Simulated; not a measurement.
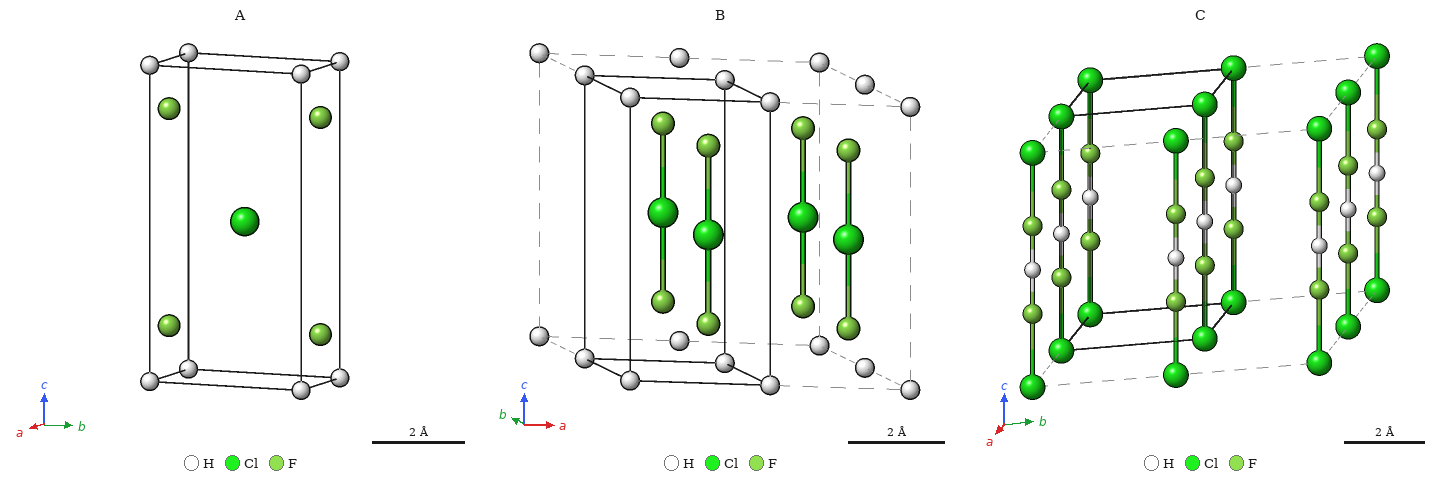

Three structures of HClF2, each relaxed to rest (conventional cells in solid outline, small ones repeated, each panel with its own scale). Method: DFT PBE+D3(BJ), scalar-relativistic, plane waves, PAW, without spin polarisation.

Name the structure in each panel.

Answer. A: 4 atoms a cell on a primitive orthorhombic lattice, Pmmm; B: 4 atoms a cell on a primitive hexagonal lattice, P-6m2; C: 4 atoms a cell on a primitive hexagonal lattice, P6/mmm.

Which of these is lowest in energy, and how far above it do the others lie?

Answer. C, then A (+513 meV/atom) and B (+728 meV/atom), energies at zero smearing.

Collect the results in a table.

Answer.
| panel | structure | E − E(lowest) (meV/atom) | volume (Å³/atom) | gap (eV) |
| --- | --- | --- | --- | --- |
| C | P6/mmm | 0 | 18.9 | 1.20 |
| A | Pmmm | 513 | 13.5 | metal |
| B | P-6m2 | 728 | 11.6 | metal |

Some of these may be structure types tried for this composition rather than known phases, and the most stable form need not be among them. Gaps are taken on the k-mesh or band path of each run.

Wall time of the runs with 4 atoms in the input: PBE+D3(BJ) single point, 47 s; PBE+D3(BJ) elastic-constant run, 2.4 min; PBE+D3(BJ) cell relaxation, 3 min. They ran on one thread of Arm Neoverse V2. Each time covers all that its run computed. The hosts were shared, and the program was a development build.
